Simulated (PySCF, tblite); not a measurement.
# C19H17PS: NMR shifts

Wanted: NMR shifts for C19H17PS (`S=P(Cc1ccccc1)(c1ccccc1)c1ccccc1`).

Programs: tblite 0.8.0 and PySCF 2.14.0, with routines of our own; each step states its level. All values are computed. Atoms count from 0.

**The experiment to reproduce.**

From supporting information or article, doi 10.1039/d4gc04409f, for a solution: ³¹P shift of P1 in CDCl3 against 85 % H3PO4 42.79 ppm.

How close the calculation comes is told below.

### Step 1. The system as given

38 atoms, charge 0, multiplicity 1; geometry from: force field, distance geometry or constructed start.

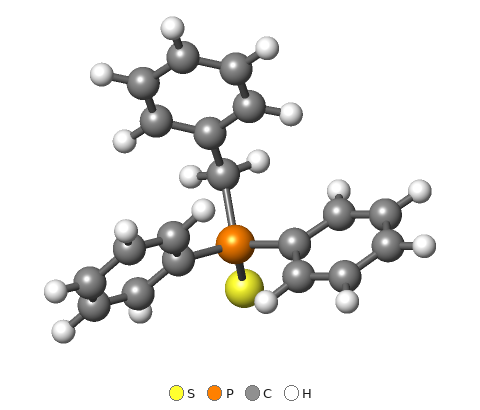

The starting geometry (sulfur yellow, phosphorus orange, carbon grey, hydrogen white).

### Step 2. Relaxing the molecule with GFN2-xTB

The job: settings as JSON, then the geometry in Å.

```
{"job": {"kind": "relax", "xc": "GFN2-xTB", "basis": "xTB"}, "charge": 0, "multiplicity": 1}
S     -1.285400     1.024200     3.409400
P     -0.625400     0.528000     1.600200
C      1.200900     0.155100     1.757700
C      1.939500    -0.380400     0.555300
C      2.463900     0.469200    -0.411500
C      3.127900    -0.048100    -1.529900
C      3.284500    -1.422500    -1.676700
C      2.778500    -2.282300    -0.703300
C      2.111600    -1.771100     0.407400
C     -1.323300    -0.988800     0.871200
C     -2.086400    -1.877700     1.640800
C     -2.614200    -3.044900     1.083600
C     -2.384500    -3.341800    -0.251100
C     -1.620700    -2.477200    -1.040900
C     -1.099700    -1.304600    -0.480100
C     -0.801400     1.884900     0.423000
C      0.070400     2.987900     0.460500
C     -0.076700     4.046300    -0.434300
C     -1.108900     4.041700    -1.364000
C     -2.003600     2.977600    -1.392100
C     -1.863600     1.917500    -0.499400
H      1.291800    -0.564000     2.577800
H      1.705000     1.068100     2.118100
H      2.368100     1.544600    -0.324600
H      3.535000     0.628300    -2.278800
H      3.798300    -1.826500    -2.536700
H      2.895000    -3.357600    -0.815600
H      1.711800    -2.460400     1.150100
H     -2.280700    -1.671800     2.691200
H     -3.202800    -3.717100     1.700900
H     -2.787800    -4.250400    -0.690400
H     -1.437400    -2.708600    -2.083200
H     -0.500700    -0.656100    -1.115300
H      0.862600     3.035800     1.208100
H      0.608900     4.896000    -0.392800
H     -1.226400     4.873300    -2.059800
H     -2.831600     2.980800    -2.107900
H     -2.598600     1.117300    -0.522900
```

The run is started by

```sh
> OMP_NUM_THREADS=4 python large_run.py task.json out
```

The driver reads the jobs from task.json and runs them one after another.

Output:

```text
step      E/eV     max force
  0   -1499.61654    1.705
  1   -1499.71792    0.387
  2   -1499.74582    0.557
  3   -1499.76294    0.471
  4   -1499.77297    0.207
  5   -1499.78004    0.235
  6   -1499.78844    0.220
  7   -1499.79489    0.203
  8   -1499.80107    0.184
  9   -1499.80652    0.259
 10   -1499.81118    0.217
 11   -1499.81454    0.113
 12   -1499.81733    0.107
 13   -1499.81999    0.113
 14   -1499.82239    0.124
 15   -1499.82428    0.085
 16   -1499.82510    0.057
 17   -1499.82658    0.057
 18   -1499.82700    0.044
 19   -1499.82769    0.049
 20   -1499.82831    0.065
 21   -1499.82910    0.075
 22   -1499.82996    0.050
 23   -1499.83078    0.051
 24   -1499.83144    0.060
 25   -1499.83204    0.079
 26   -1499.83266    0.066
 27   -1499.83330    0.052
 28   -1499.83398    0.046
 29   -1499.83482    0.093
 30   -1499.83590    0.120
 31   -1499.83708    0.093
 32   -1499.83796    0.048
 33   -1499.83846    0.042
 34   -1499.83885    0.064
 35   -1499.83934    0.067
 36   -1499.83995    0.046
 37   -1499.84055    0.042
 38   -1499.84108    0.043
 39   -1499.84156    0.057
 40   -1499.84203    0.048
 41   -1499.84253    0.045
 42   -1499.84307    0.040
 43   -1499.84368    0.060
 44   -1499.84439    0.059
 45   -1499.84515    0.062
 46   -1499.84597    0.053
 47   -1499.84688    0.069
 48   -1499.84788    0.084
 49   -1499.84880    0.066
 50   -1499.84942    0.040
 51   -1499.84979    0.032
 52   -1499.85008    0.038
 53   -1499.85041    0.036
 54   -1499.85079    0.041
 55   -1499.85117    0.041
 56   -1499.85147    0.034
 57   -1499.85168    0.031
 58   -1499.85186    0.023
 59   -1499.85207    0.029
 60   -1499.85229    0.029
 61   -1499.85251    0.031
 62   -1499.85270    0.030
 63   -1499.85291    0.033
 64   -1499.85313    0.030
 65   -1499.85333    0.021
 66   -1499.85348    0.022
 67   -1499.85360    0.023
 68   -1499.85374    0.025
 69   -1499.85393    0.026
 70   -1499.85411    0.026
 71   -1499.85426    0.018
```

Along the way:

| step | energy from step 0 (eV) | largest force (eV/Å) |
| --- | --- | --- |
| 0 | 0.0000 | 1.7043 |
| 1 | -0.1014 | 0.3873 |
| 2 | -0.1293 | 0.5571 |
| 3 | -0.1464 | 0.4707 |
| 4 | -0.1564 | 0.2081 |
| 5 | -0.1635 | 0.2351 |
| 6 | -0.1719 | 0.2195 |
| 7 | -0.1783 | 0.2032 |
| 8 | -0.1845 | 0.1841 |
| 13 | -0.2034 | 0.1127 |
| 18 | -0.2105 | 0.0437 |
| 24 | -0.2149 | 0.0596 |
| 29 | -0.2183 | 0.0934 |
| 34 | -0.2223 | 0.0641 |
| 40 | -0.2255 | 0.0478 |
| 45 | -0.2286 | 0.0626 |
| 50 | -0.2329 | 0.0400 |
| 56 | -0.2349 | 0.0341 |
| 61 | -0.2360 | 0.0311 |
| 67 | -0.2371 | 0.0231 |
| 68 | -0.2372 | 0.0247 |
| 69 | -0.2374 | 0.0262 |
| 70 | -0.2376 | 0.0260 |
| 71 | -0.2377 | 0.0185 |

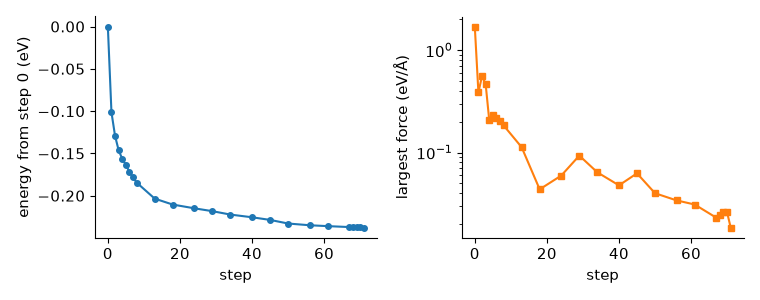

Energy and force, step by step.

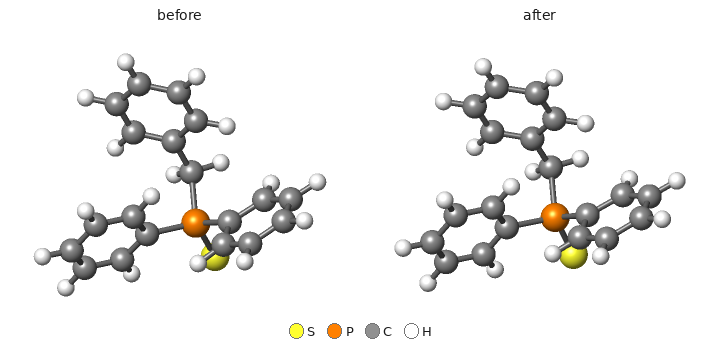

Before and after, at one scale.

Close pairs (by a distance rule), those that changed most:

| bond | before (Å) | after (Å) | change (Å) |
| --- | --- | --- | --- |
| S0–P1 | 1.989 | 1.940 | -0.048 |
| C2–C3 | 1.509 | 1.490 | -0.019 |
| C3–C8 | 1.409 | 1.391 | -0.018 |
| C13–C14 | 1.400 | 1.382 | -0.018 |
| C15–C20 | 1.407 | 1.390 | -0.017 |
| P1–C15 | 1.805 | 1.822 | +0.017 |
| C15–C16 | 1.406 | 1.390 | -0.017 |
| C4–C5 | 1.400 | 1.383 | -0.016 |

The final coordinates are the input of the step that follows.

### Step 3. Optimising the geometry at PBE0-D3(BJ)/def2-SVP

The job: settings as JSON, then the geometry in Å.

```
{"job": {"xc": "PBE0", "basis": "def2-SVP", "d3": "d3bj", "grid": 1, "kind": "geom"}, "charge": 0, "multiplicity": 1}
S     -1.376955     1.031041     3.306792
P     -0.553303     0.535379     1.621421
C      1.256779     0.154307     1.836268
C      1.907438    -0.392240     0.611862
C      2.406479     0.456162    -0.370316
C      2.967149    -0.059298    -1.525223
C      3.039516    -1.429902    -1.711713
C      2.551903    -2.282426    -0.735261
C      1.989618    -1.767038     0.418480
C     -1.224467    -0.963550     0.829665
C     -2.044706    -1.787237     1.587723
C     -2.548761    -2.953254     1.039923
C     -2.230513    -3.293355    -0.264369
C     -1.418351    -2.465830    -1.025118
C     -0.911099    -1.299338    -0.483765
C     -0.709746     1.849425     0.368961
C      0.099562     2.975692     0.454524
C     -0.105433     4.042624    -0.400279
C     -1.133971     3.999895    -1.327492
C     -1.966634     2.894619    -1.387999
C     -1.761701     1.822238    -0.538932
H      1.276941    -0.564813     2.663050
H      1.728250     1.078158     2.183764
H      2.354213     1.526363    -0.230137
H      3.350206     0.612109    -2.280330
H      3.474251    -1.831874    -2.615044
H      2.607543    -3.352673    -0.871084
H      1.605727    -2.434678     1.177360
H     -2.284768    -1.495837     2.601781
H     -3.188560    -3.595013     1.627652
H     -2.620641    -4.204415    -0.693246
H     -1.177830    -2.731515    -2.044312
H     -0.283208    -0.648248    -1.075751
H      0.882727     3.018881     1.198868
H      0.530349     4.913590    -0.337844
H     -1.295674     4.834579    -1.993260
H     -2.783452     2.870663    -2.094271
H     -2.415083     0.961201    -0.578475
```

Output:

```text
step   0  E = -1472.00103001  max force = 0.008982
step   1  E = -1472.00506937  max force = 0.003248
step   2  E = -1472.00518079  max force = 0.001626
step   3  E = -1472.00523398  max force = 0.001339
step   4  E = -1472.00528525  max force = 0.001197
step   5  E = -1472.00534113  max force = 0.001300
step   6  E = -1472.00539989  max force = 0.000968
step   7  E = -1472.00548585  max force = 0.000706
step   8  E = -1472.00557935  max force = 0.001733
step   9  E = -1472.00559877  max force = 0.002023
step  10  E = -1472.00563879  max force = 0.000775
step  11  E = -1472.00565521  max force = 0.000624
step  12  E = -1472.00565202  max force = 0.000810
step  13  E = -1472.00566209  max force = 0.000170
optimisation converged
```

Run time: 7.5 min. Hardware: 4 threads of Arm Neoverse V2, shared host; peak memory 3.3 GiB.

Step by step:

| step | energy from step 0 (eV) | largest force component (eV/Å) |
| --- | --- | --- |
| 0 | 0.0000 | 0.4619 |
| 1 | -0.1099 | 0.1670 |
| 2 | -0.1129 | 0.0836 |
| 3 | -0.1144 | 0.0689 |
| 4 | -0.1158 | 0.0616 |
| 5 | -0.1173 | 0.0668 |
| 6 | -0.1189 | 0.0498 |
| 7 | -0.1212 | 0.0363 |
| 8 | -0.1238 | 0.0891 |
| 9 | -0.1243 | 0.1040 |
| 10 | -0.1254 | 0.0399 |
| 11 | -0.1259 | 0.0321 |
| 12 | -0.1258 | 0.0417 |
| 13 | -0.1260 | 0.0087 |

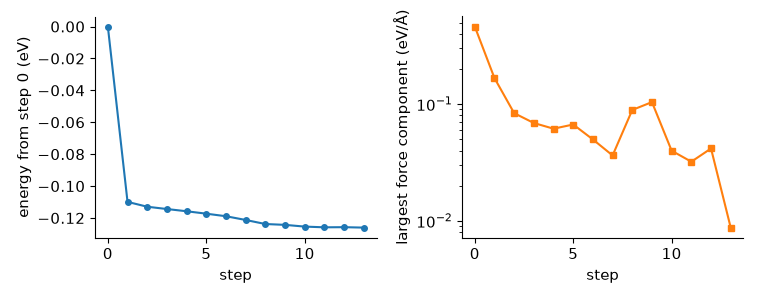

Energy and largest force along the relaxation.

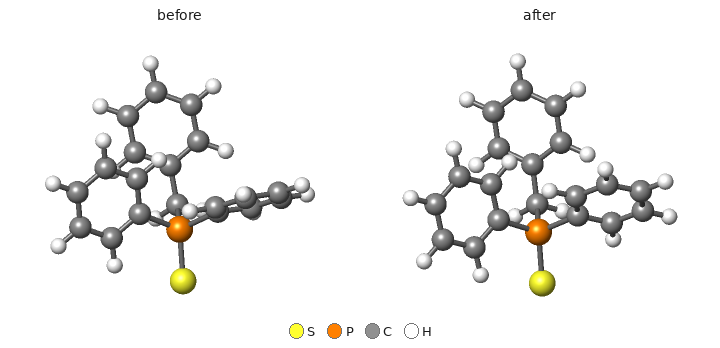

Before and after, at one scale.

Distances of close pairs at the start and the end, largest changes first:

| bond | before (Å) | after (Å) | change (Å) |
| --- | --- | --- | --- |
| S0–P1 | 1.940 | 1.955 | +0.015 |
| C12–H30 | 1.080 | 1.093 | +0.013 |
| C18–H35 | 1.080 | 1.093 | +0.013 |
| C6–H25 | 1.080 | 1.093 | +0.012 |
| C16–H33 | 1.081 | 1.094 | +0.012 |
| C19–H36 | 1.080 | 1.093 | +0.012 |
| C11–H29 | 1.080 | 1.093 | +0.012 |
| C17–H34 | 1.080 | 1.093 | +0.012 |

The final coordinates are the input of the step that follows.

| at the end point | value |
| --- | --- |
| point group (found at 0.08 Å tolerance) | C1 |
| rotational constants (GHz, main isotopes) | 0.295, 0.271, 0.200 |
| dipole moment (D) | 4.84 |

### Step 4. NMR shifts: GIAO PBE0/pcSseg-2

The job: settings as JSON, then the geometry in Å.

```
{"job": {"kind": "nmr", "xc": "PBE0", "basis": "pcSseg-2", "pop": true}, "charge": 0, "multiplicity": 1}
S     -1.210296     1.279643     3.647603
P     -0.563439     0.792714     1.867697
C      1.254451     0.428516     1.928943
C      1.898665    -0.031093     0.659737
C      2.165441     0.865825    -0.383817
C      2.693083     0.413455    -1.590997
C      2.972926    -0.941065    -1.772753
C      2.730270    -1.839066    -0.734232
C      2.196537    -1.386214     0.469954
C     -1.351456    -0.681782     1.138610
C     -2.339117    -1.327050     1.888913
C     -2.954459    -2.475581     1.395486
C     -2.585851    -2.986393     0.152192
C     -1.601278    -2.346440    -0.600418
C     -0.982726    -1.197238    -0.113996
C     -0.717279     2.147717     0.652030
C     -0.205055     3.393454     1.040785
C     -0.256297     4.476099     0.169243
C     -0.839775     4.331847    -1.090960
C     -1.380911     3.105446    -1.467762
C     -1.321782     2.014487    -0.600189
H      1.340106    -0.319639     2.731113
H      1.695447     1.362497     2.311581
H      1.944645     1.927741    -0.252682
H      2.889128     1.126199    -2.395628
H      3.387262    -1.294335    -2.719964
H      2.953930    -2.900754    -0.863093
H      1.991148    -2.096190     1.275280
H     -2.609367    -0.908924     2.863299
H     -3.726221    -2.973453     1.987149
H     -3.067882    -3.887887    -0.234023
H     -1.307488    -2.744203    -1.574582
H     -0.213706    -0.709852    -0.714903
H      0.211436     3.513157     2.045037
H      0.149066     5.442101     0.479317
H     -0.884480     5.183452    -1.773996
H     -1.857704     2.992747    -2.444259
H     -1.757577     1.061347    -0.903023
```

Level: GIAO PBE0/pcSseg-2 NMR shielding, non-relativistic, gas phase.

Output:

```text
nearly dependent basis: matrix products in double precision
start: PBE on a coarse grid of 32393 points
cycle   1  E = -1472.6007104739  dE =  2.880e+00  |g| = 9.327e-01  |ddm| = 5.778e+00
cycle   2  E = -1472.3001985416  dE =  3.005e-01  |g| = 1.430e+00  |ddm| = 5.662e+00
cycle   3  E = -1472.8027837871  dE = -5.026e-01  |g| = 3.516e-01  |ddm| = 4.725e+00
cycle   4  E = -1472.8281496294  dE = -2.537e-02  |g| = 1.851e-01  |ddm| = 1.688e+00
cycle   5  E = -1472.8372699132  dE = -9.120e-03  |g| = 5.414e-02  |ddm| = 4.770e-01
cycle   6  E = -1472.8379718752  dE = -7.020e-04  |g| = 1.677e-02  |ddm| = 1.729e-01
cycle   7  E = -1472.8380287575  dE = -5.688e-05  |g| = 7.567e-03  |ddm| = 5.001e-02
final grid: 291014 points
cycle   8  E = -1472.9851232728  dE = -1.373e-02  |g| = 5.734e-02  |ddm| = 1.097e+00
cycle   9  E = -1472.9845738307  dE =  5.494e-04  |g| = 6.998e-02  |ddm| = 4.145e-01
cycle  10  E = -1472.9858781001  dE = -1.304e-03  |g| = 1.840e-02  |ddm| = 3.419e-01
cycle  11  E = -1472.9859546345  dE = -7.653e-05  |g| = 7.506e-03  |ddm| = 8.519e-02
cycle  12  E = -1472.9859695948  dE = -1.496e-05  |g| = 1.534e-03  |ddm| = 1.392e-02
cycle  13  E = -1472.9859700877  dE = -4.929e-07  |g| = 8.047e-04  |ddm| = 3.185e-03
cycle  14  E = -1472.9859702543  dE = -1.666e-07  |g| = 1.416e-04  |ddm| = 1.695e-03
cycle  15  E = -1472.9859702587  dE = -4.381e-09  |g| = 6.504e-05  |ddm| = 4.074e-04
converged SCF energy = -1472.9859702587

GIAO shielding tensors (ppm)
atom      isotropic    diamagn.    paramagn.     s11        s22        s33       span
  0 S      714.213    1058.805    -344.592    644.394    697.487    800.758    156.363
  1 P      267.936     963.076    -695.140    173.777    229.945    400.087    226.310
  2 C      128.017     251.449    -123.432    106.268    121.131    156.651     50.383
  3 C       39.594     259.877    -220.283    -67.527     13.200    173.108    240.634
  4 C       45.428     262.391    -216.963    -63.832     29.904    170.210    234.042
  5 C       46.714     256.537    -209.823    -67.705     33.915    173.933    241.639
  6 C       47.928     256.020    -208.092    -65.209     33.121    175.872    241.081
  7 C       46.323     255.388    -209.064    -67.290     32.236    174.025    241.315
  8 C       41.892     262.115    -220.223    -69.916     35.092    160.501    230.417
  9 C       47.840     262.351    -214.510    -50.633     24.432    169.722    220.355
 10 C       35.996     254.454    -218.458    -81.252      9.489    179.752    261.004
 11 C       45.867     252.308    -206.441    -68.114     31.658    174.057    242.171
 12 C       42.900     255.624    -212.724    -72.373     26.539    174.533    246.905
 13 C       50.020     257.798    -207.777    -61.496     37.660    173.897    235.393
 14 C       39.920     265.135    -225.215    -68.237     13.398    174.598    242.835
 15 C       37.170     265.924    -228.754    -55.760      0.154    167.117    222.877
 16 C       39.996     257.578    -217.582    -75.941     17.579    178.351    254.292
 17 C       45.417     254.370    -208.954    -69.177     31.171    174.257    243.434
 18 C       43.882     254.133    -210.252    -69.335     26.356    174.624    243.960
 19 C       48.009     255.945    -207.936    -63.658     33.458    174.227    237.885
 20 C       43.083     259.097    -216.014    -68.353     21.369    176.232    244.584
 21 H       28.035      33.095      -5.061     24.173     29.001     30.930      6.757
 22 H       27.218      33.714      -6.496     24.714     26.847     30.092      5.378
 23 H       24.877      40.319     -15.441     20.424     23.093     31.115     10.691
 24 H       24.105      33.080      -8.975     20.267     23.295     28.753      8.487
 25 H       23.820      29.958      -6.139     20.469     24.638     26.352      5.883
 26 H       23.856      31.149      -7.293     20.725     23.897     26.945      6.219
 27 H       24.368      36.699     -12.331     20.291     22.998     29.816      9.525
 28 H       22.121      34.078     -11.957     15.949     19.396     31.020     15.072
 29 H       23.394      27.100      -3.707     19.435     23.648     27.099      7.664
 30 H       23.546      28.468      -4.923     19.926     23.994     26.717      6.791
 31 H       24.099      36.523     -12.425     20.074     23.106     29.117      9.043
 32 H       25.399      44.790     -19.392     19.369     25.749     31.077     11.708
 33 H       22.343      34.185     -11.842     16.670     20.303     30.055     13.385
 34 H       23.330      27.232      -3.902     19.682     23.257     27.051      7.370
 35 H       23.528      26.631      -3.103     20.188     24.181     26.215      6.028
 36 H       23.902      32.870      -8.968     20.043     23.737     27.927      7.884
 37 H       23.899      38.641     -14.742     18.380     21.304     32.014     13.634
```

It took 2.8 min on 4 threads of Arm Neoverse V2, shared host; peak memory 4.5 GiB.

Shifts follow as δ = σ(reference) − σ, with reference shieldings (ppm) from runs at the same level and on the same kind of geometry: ¹H TMS 31.25, ¹³C TMS 184.1, ³¹P H3PO4 296.6, ³³S CS2 503. The references are single molecules in the gas phase, so shifts against H2O, NH3, PH3, H3PO4 or CFCl3 are not on the usual liquid scales and can be off by tens of ppm. Atoms listed in one row are averaged.

| atoms | environment | σ (ppm) | δ (ppm) | measured |
| --- | --- | --- | --- | --- |
| C3 | substituted aromatic carbon | 39.6 | 144.5 | – |
| C10, C14, C16, C20 | aromatic CH | 39.7 | 144.4 | – |
| C9, C15 | substituted aromatic carbon | 42.5 | 141.6 | – |
| C12, C18 | aromatic CH | 43.4 | 140.7 | – |
| C4, C8 | aromatic CH | 43.7 | 140.5 | – |
| C5, C7 | aromatic CH | 46.5 | 137.6 | – |
| C11, C13, C17, C19 | aromatic CH | 47.3 | 136.8 | – |
| C6 | aromatic CH | 47.9 | 136.2 | – |
| C2 | sp3 CH2 bonded to P, on an aromatic ring | 128.0 | 56.1 | – |
| H28, H32, H33, H37 | hydrogen on an aromatic CH | 23.44 | 7.80 | – |
| H30, H35 | hydrogen on an aromatic CH | 23.54 | 7.71 | – |
| H29, H31, H34, H36 | hydrogen on an aromatic CH | 23.68 | 7.56 | – |
| H25 | hydrogen on an aromatic CH | 23.82 | 7.43 | – |
| H24, H26 | hydrogen on an aromatic CH | 23.98 | 7.26 | – |
| H23, H27 | hydrogen on an aromatic CH | 24.62 | 6.62 | – |
| H21, H22 | hydrogen on an sp3 CH2 bonded to P, on an aromatic ring | 27.63 | 3.62 | – |
| S0 | sulfur bonded to P | 714 | -211 | – |
| P1 | phosphorus bonded to 3 C, S | 267.9 | 28.6 | 42.8 |

Measured data from: solution, CDCl3; supporting information or article, doi 10.1039/d4gc04409f, against 85 % H3PO4.

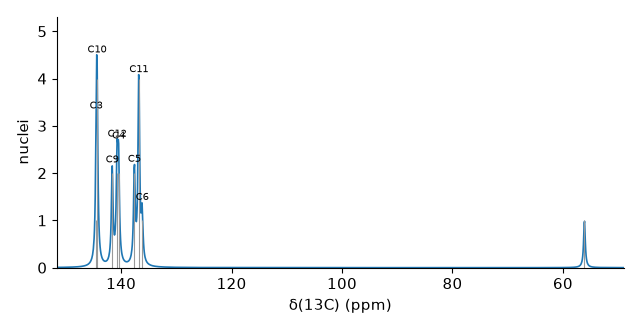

¹³C lines at the computed shifts, without couplings. Lines are broadened to a width of 0.35 ppm (Lorentzian).

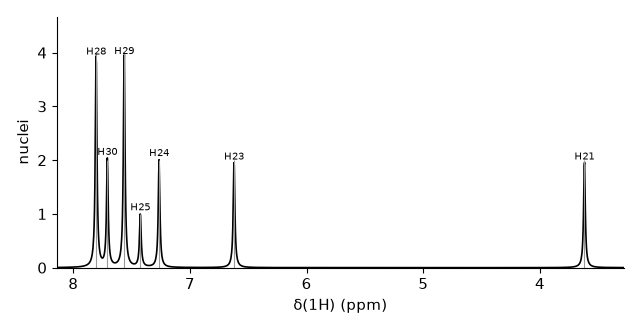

¹H lines at the computed shifts, without couplings. Lines are broadened to a width of 0.02 ppm (Lorentzian).

Charges from the same density, by scheme (e):

| atoms | Mulliken | IAO | Hirshfeld | ESP fit |
| --- | --- | --- | --- | --- |
| S0 | -0.34 | -0.64 | -0.30 | -0.28 |
| P1 | 0.15 | 1.11 | 0.33 | -0.27 |
| C2 | -0.09 | -0.49 | -0.12 | -0.73 |
| C3 | 0.23 | 0.00 | 0.00 | 0.41 |
| C4, C8 | -0.20 | -0.16 | -0.05 | -0.25 |
| C5, C7 | 0.02 | -0.15 | -0.05 | -0.11 |
| C6 | -0.04 | -0.16 | -0.05 | -0.15 |
| C9, C15 | 0.12 | -0.25 | -0.05 | 0.31 |
| C10, C14, C16, C20 | -0.05 | -0.14 | -0.04 | -0.13 |
| C11, C13, C17, C19 | -0.03 | -0.15 | -0.05 | -0.16 |
| C12, C18 | -0.01 | -0.14 | -0.04 | -0.12 |

Mulliken charges:

S0 -0.34; P1 0.15; C2 -0.09; C3 0.23; C4 -0.20; C5 0.01; C6 -0.04; C7 0.03; C8 -0.19; C9 0.18; C10 -0.04; C11 -0.02; C12 -0.01; C13 -0.07; C14 -0.10; C15 0.05; C16 -0.08; C17 -0.01; C18 -0.02; C19 -0.04; C20 0.02; H21 0.07; H22 0.12; H23 -0.02; H24 0.03; H25 0.03; H26 0.03; H27 0.00; H28 -0.01; H29 0.03; H30 0.03; H31 0.03; H32 0.06; H33 0.02; H34 0.03; H35 0.03; H36 0.03; H37 0.02

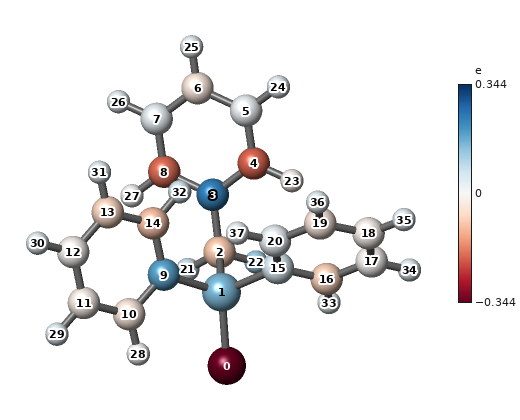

Mulliken charges, as colours on the atoms.

Mayer bond orders: S0–P1 2.12, P1–C2 0.82, C2–C3 0.94, C3–C4 1.34, C4–C5 1.47, C5–C6 1.40, C6–C7 1.40, C7–C8 1.46, P1–C9 0.78, C9–C10 1.38, C10–C11 1.44, C11–C12 1.40, C12–C13 1.41, C13–C14 1.47, P1–C15 0.79, C15–C16 1.41, C16–C17 1.45, C17–C18 1.39.

Ring of atoms C3, C4, C5, C6, C7, C8: NICS(0) -8.6, NICS(1) -10.1, NICS(1)zz -29.4 ppm (means of both faces).

Ring of atoms C9, C10, C11, C12, C13, C14: NICS(0) -8.3, NICS(1) -10.2, NICS(1)zz -28.6 ppm (means of both faces).

[end of part 1 of 2]
